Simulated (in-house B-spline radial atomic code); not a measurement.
Method: scalar-relativistic (spin-free one-electron X2C) HSE06, spin-polarised, spherical fractional occupations, Fermi nucleus, basis-set limit; computed with an in-house B-spline radial code. The occupation of the 5d shell is varied from Au²⁺ ([Xe] 4f14 5d9 (high spin)) to Au⁺ ([Xe] 4f14 5d10), with spherical fractional occupations. Wanted, and plotted below: the total energy less the straight line between the end points.

The curve is convex (below the straight line), with the largest deviation among the points computed, −1.40 eV, at 0.5. The end points differ by 22.0 eV, the energy to take the electron out. Convexity is the mark of the delocalisation error, which puts fractional charges too low; for p, d and f shells the spherical spreading of the fraction adds to it. Exact exchange at spherical fractional occupations leaves self-interaction in partly filled shells, which adds to the curvature.

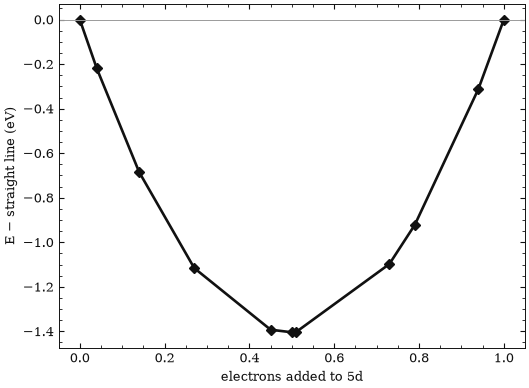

Time and hardware: 11 timed runs behind this took 1.7 to 1.9 s of wall time each (median 1.8 s), on one thread (processor not recorded).
